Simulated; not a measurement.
# Si_F in MgF2 (P4_2/mnm), charge +1, part 2 of 2

Aim: the structure, spin and electronic states of Si_F in MgF2 (P4_2/mnm) with charge +1. The model is a cell of 72 host atoms with 1 F taken out and 1 Si put in.

Plane-wave PAW DFT, PBEsol; relaxation and single points of a defect supercell at fixed charge in a uniform background.

So far: Starting point; Relaxation, PBEsol.

### Step 2. Relaxation, PBEsol (continued)

Level of this step: plane-wave PAW DFT, PBEsol; relaxation of all atoms of a defect supercell at fixed charge in a uniform background; PAW set soft_1.

Relaxation path (22 of 30):

```
step  energy less that of the first step (eV)  largest force component (eV/Å)
   1                                   0.0000                          8.5110
   2                                  -4.3590                          3.7024
   4                                  -7.1079                          0.6219
   5                                  -7.2863                          0.8257
   7                                  -7.5331                          0.4333
   8                                  -7.6772                          0.4323
   9                                  -7.8997                          0.5143
  11                                  -8.1305                          0.3300
  12                                  -8.2557                          0.3039
  13                                  -8.3856                          0.3246
  15                                  -8.5461                          0.4719
  16                                  -8.5918                          0.2875
  18                                  -8.6943                          0.4539
  19                                  -8.7811                          0.2262
  20                                  -8.8255                          0.3469
  22                                  -8.9907                          0.4686
  23                                  -9.1822                          0.5273
  24                                  -9.3286                          0.2404
  26                                  -9.3660                          0.3775
  27                                  -9.3681                          0.1911
  29                                  -9.3881                          0.0221
  30                                  -9.3883                          0.0031
```

Relaxation steps 10, 25 were tried and not accepted.

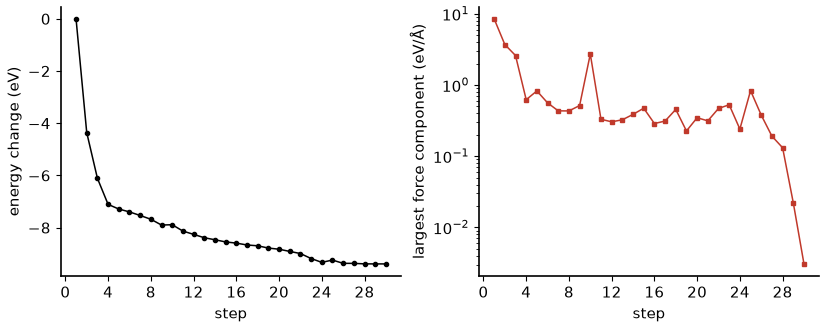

Energy and largest force along the relaxation.

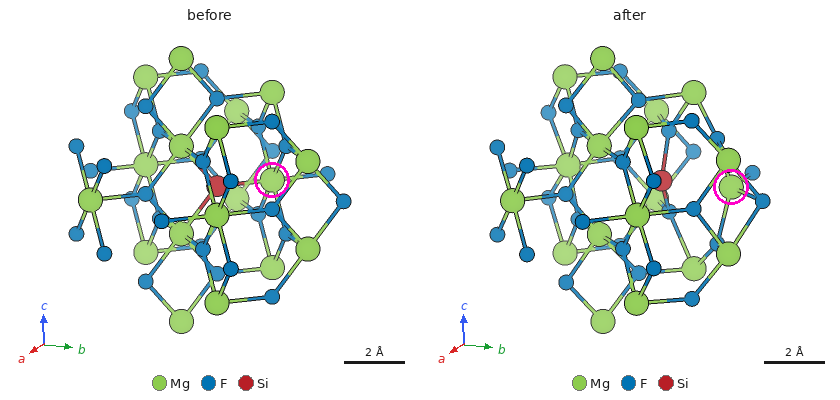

Before and after: the atoms that start within 5 Å of the centre. Mg25, which moves most, is ringed if it is among them.

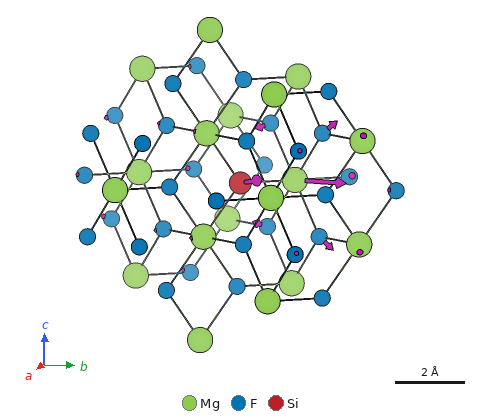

Displacements in the relaxation from the typed sites near the centre, scaled; the longest in the cell stands for 1.50 Å.

The atoms that moved most (Å, from the sites as typed, ahead of the random displacement):

| atom | dx | dy | dz | length |
| --- | --- | --- | --- | --- |
| Mg25 | 0.246 | 1.481 | 0.000 | 1.501 |
| Si28 | -0.943 | 0.430 | 0.000 | 1.036 |
| F33 | -0.012 | 0.342 | 0.304 | 0.458 |
| F27 | -0.012 | 0.341 | -0.304 | 0.457 |
| F35 | 0.210 | -0.307 | -0.115 | 0.389 |
| F29 | 0.208 | -0.304 | 0.115 | 0.386 |
| F30 | -0.228 | 0.028 | 0.000 | 0.230 |
| Mg50 | 0.178 | 0.042 | 0.106 | 0.212 |

The largest force component ends at 0.0031 eV/Å, within the tolerance of 0.02 eV/Å. The energy fell by 9.39 eV, counted from the randomly displaced start.

Neighbours of Si28 at the end:

```csv
atom,distance (Å)
F29,1.851
F35,1.852
Mg25,2.469
Mg62,2.836
Mg68,2.838
F27,2.922
F33,2.923
F12,3.069
```

Among the atoms that came to bonding distance: F29–Si28 1.85 Å (from 2.82); F35–Si28 1.85 Å (from 2.82).

### Step 3. Single point on the relaxed structure

Defect states can disperse in a cell of this size, so the energy is taken again at a 2×2×2 shifted mesh, on the relaxed structure. This run also reports how far each state near the gap is spread.

The sampling is now a 2×2×2 shifted mesh.

qp1.point/input.yaml

```yaml
crystal:
  checkpoint: "../qp1.relax.run"
  host: checkpoint
total_charge: 1
basis:
  ecutwfc: 420
  xc_grid: 2
hamiltonian:
  xc: pbesol
  pseudopotentials: { kind: paw, paw: { folder: soft_1 }, xc_functional: pbe }
kpoints:
  mp_grid: { grid: [2, 2, 2], shift: [0.5, 0.5, 0.5] }
scf:
  occupations: { method: fermi_dirac, width: 0.01 }
  max_iter: 100
output:
  forces: true
  eigenvalues: true
  charged_corrections:
    epsilon: [2.03, 2.03, 2.06]
    static_epsilon: [5.73, 5.73, 4.84]
    defect_position: [0.401731, 0.598269, 0.5]
  eigenstates: { localisation: true }
  populations: true
checkpoint:
  read: "../qp1.relax.run"
  write: "../qp1.point.run"
  compress: false
  write_wavefunctions: false
  write_every: 100000
```

On the command line:

```sh
dft run input.yaml --threads 4 --pin off --max-ram 15073MiB --backend cpu --events-out ev --progress --plain --runs-dir out
```

Numbers of over 12 decimals in the logs are rounded to 6 here.

Log:

```text
[...]
crystal.checkpoint: the structure is that of <dir>, a `relax` run, at its step 30: its result, under pbesol at a charge of 1 e; 72 atoms read, 0 with a starting moment; crystal.structure_sha256 for this input is
[...]
Crystal: 72 atoms, lattice volume = 791.292 Å³
Basis set: ecut = 420 eV, 15483 PW (Γ), exchange–correlation on 128×128×128 points (8 copies of the dense FFT grid, shifted against one another)
Bands: 358, of which v1, the nominal top of the filled ones, is band 286 counted from 1 (285 counted from 0)
Symmetry: 1 space group operations
[...]
k-points: 4 of 8 (time reversal used)
[...]
iter 1 solved again at ethr=6.64e-8 eV; its pass at ethr=3.10e-3 eV (dr2=3.80e-4 eV) is discarded
[...]
SCF iter   4: F=-84251.334659 eV  HF=-84251.334659 eV  |F-HF|=2.16e-8  |Δ(HF+E_count)|=   1.05e-7  Δρ=2.64e-6  dr2=5.69e-8  ethr=1.75e-11  ⟨swp⟩=10.0  Hψ=6442  notcnv=0
SCF 1 converged in 4 iterations: F = -84251.334659 eV  dr2 = 5.69e-8
[...]
SCF converged after 4 iterations
Free energy (F): -84251.334659 eV
[...]
Internal energy: -84251.334659 eV  (E = F + TS)
E sigma→0 (E₀):  -84251.334659 eV
Fermi energy:    8.193667 eV
[...]
--- Forces (eV/Å), atoms counted from 1 ---
  atom   1  Mg     0.00127647     0.00077780    -0.00095684
  atom   2  Mg     0.00009187    -0.00151011     0.00044383
  [... 6 atoms left out ...]
  atom   9  F      0.00009254     0.00138918     0.00142119
  [... 5 atoms left out ...]
  atom  15  F      0.00005603     0.00141609    -0.00201766
  [... 12 atoms left out ...]
  atom  28  Si    -0.00753361     0.00350665     0.00357329
  atom  29  F      0.00082595    -0.00431420    -0.00052416
  [... 5 atoms left out ...]
  atom  35  F     -0.00058135     0.00120594    -0.00302278
  [... 12 atoms left out ...]
  atom  48  F     -0.00165753     0.00112809    -0.00019670
  [... 13 atoms left out ...]
  atom  62  Mg     0.00444210    -0.00045983    -0.00474009
  [... 2 atoms left out ...]
  atom  65  F     -0.00023830    -0.00040769     0.00076943
  [... 2 atoms left out ...]
  atom  68  Mg     0.00224207     0.00012246     0.00267842
  [... 2 atoms left out ...]
  atom  71  F     -0.00054398    -0.00022817    -0.00009894
  [... 1 atom left out ...]
  max |Σ_I F_I| component: 8.91e-5 eV/Å
[...]
F Makov-Payne    = n/a  (the rows are of the electrons' constant alone; dft place-levels tells what screens the charge)
[...]
--- Band table (eV) ---
[...]
[... further k-points left out ...]
--- Löwdin populations: 72 sites ---
  site symbol       q [e]
     0     Mg      8.3429
     1     Mg      8.3423
  [... 6 atoms left out ...]
     8      F      7.7729
  [... 5 atoms left out ...]
    14      F      7.7729
  [... 12 atoms left out ...]
    27     Si      4.1501
    28      F      7.5594
  [... 5 atoms left out ...]
    34      F      7.5595
  [... 12 atoms left out ...]
    47      F      7.7751
  [... 13 atoms left out ...]
    61     Mg      8.3924
  [... 2 atoms left out ...]
    64      F      7.7719
  [... 2 atoms left out ...]
    67     Mg      8.3922
  [... 2 atoms left out ...]
    70      F      7.7719
  [... 1 atom left out ...]
  spilling = 0.004427 (of n_electrons = 572.000000)
```

It took 71 s on 4 threads of Intel Xeon Platinum 8259CL at 2.50GHz (Skylake/Cascade Lake), shared host; peak memory 4.9 GiB; 4.5 min of CPU time.

Under PBEsol at a 2×2×2 shifted mesh the largest force component on this structure is 0.01 eV/Å.

From eigenstates.tsv, first k-point; energies on the run's zero. The participation number counts the atoms that a state is spread over, of 72; bands count from 0.

```
spin  band  energy (eV)  occupation  participation  largest share on  share
both   280        2.086        2.00           11.4               F16   0.19
both   281        2.112        2.00           17.8               F41   0.12
both   282        2.182        2.00           17.3               F57   0.17
both   283        2.324        2.00           15.6               F41   0.13
both   284        3.428        2.00            3.7              Si28   0.50
both   285        7.230        2.00            4.0              Si28   0.47
both   286        9.158        0.00            5.8              Si28   0.38
both   287        9.527        0.00            9.2              Si28   0.30
both   288       10.205        0.00           32.4              Si28   0.14
both   289       11.112        0.00           54.1               F10   0.04
both   290       11.302        0.00           53.5               F52   0.04
```

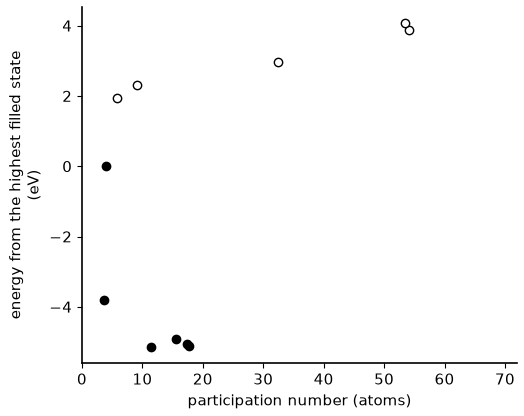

States next to the filling edge at the first k-point: energy against spread. Filled marks are occupied, open marks empty.

Under PBEsol at the first k-point of a 2×2×2 shifted mesh, the highest filled state is spread over 4 of 72 atoms, and the lowest empty one, 1.93 eV above it, is spread over 6 of 72 atoms.

Valence electrons by atom (Löwdin), nearest atoms first, with the excess over far atoms of the same element, which can also hold differences between inequivalent host sites (the log counts sites from 0):

```
atom  distance from the centre (Å)  electrons  excess
Si28                          1.04      4.150       -
Mg68                          2.08      8.392   0.050
Mg62                          2.08      8.392   0.050
 F35                          2.55      7.560  -0.215
 F29                          2.55      7.559  -0.215
 F48                          2.61      7.775   0.001
 F71                          2.78      7.772  -0.002
 F65                          2.78      7.772  -0.002
```

From the caveats of place-levels on the PBEsol run of this state at a 2×2×2 shifted mesh, each cut to its opening words:

- charge +1: it parts from the run at its places by a charge that spreads by about 2.4 Å along one vector (1.6 Å or more is wide), by its potential at epsilon [2.03, 2.03, [...]
- charge +1: its alignment with the host at atomic sites is doubtful: the mean over the far sites moves by -0.0832 eV from their farther parts to their nearer, more than [...]
- charge +1: its displacements don't fall off away from the defect: farther atoms stand 0.095 Å off the host's places

### Step 4. What came out

| Item | Value |
| --- | --- |
| charge | +1 |
| total moment | none, the run has no spin polarisation |
| energy gained in the first finished relaxation of this state as set up | 9.39 eV, from the randomly displaced start |
| largest displacement from the ideal sites | 1.50 Å |
| neighbours of Si28 | F 1.85, F 1.85, Mg 2.47, Mg 2.84, Mg 2.84, F 2.92, F 2.92 Å |
| move of Si28 off its site | 1.04 Å |
| highest filled state at the first k-point | spread over 4 of 72 atoms |
| lowest empty state at the first k-point | 1.93 eV above it, spread over 6 of 72 atoms |

At charge +1 the cell relaxes by 9.39 eV from its start (a figure that depends in part on that start) in its first finished relaxation; after the last one (PBEsol) atoms stand up to 1.50 Å from the ideal sites; at the first k-point the highest filled state is spread over 4 of 72 atoms and the lowest empty one lies 1.93 eV above it. place-levels (PBEsol) holds charge +1 at 0 μB (lowest) and 2 μB (1.15 eV over the lowest), and puts (+1/0) at 5.60 eV above the valence top, with a gap of 6.89 eV. The energy fell by 9.388 eV from the randomly displaced start; against the sites as typed, Mg25 ends farthest off, by 1.50 Å. Si28 ends 1.04 Å from where it was put, so the defect's name tells the start alone. Against a neutral run at the same places, place-levels reads the difference in charge as wide (2.37 Å where it is widest against the cell, wide from 1.59 Å); the carrier so read can be that of either run. What this leaves open: PBEsol makes the gap too small and tends to spread out bound carriers.

[Logs are printed without paths, hosts, clocks, repeated set-up lines and the standing remarks that a program may print on its own settings, such as how far it seeks lower states.]

[Hosts, paths, dates, database ids (printed as entryN), source tags and the programs' standing remarks are cut or masked in the printed files.]

[A defect's name tells the site on which it was built; relaxed atoms can leave that site.]

[For some hosts the program warned that the k-mesh of the response run may be too coarse for force constants and the static dielectric constant; such warnings are not shown here.]
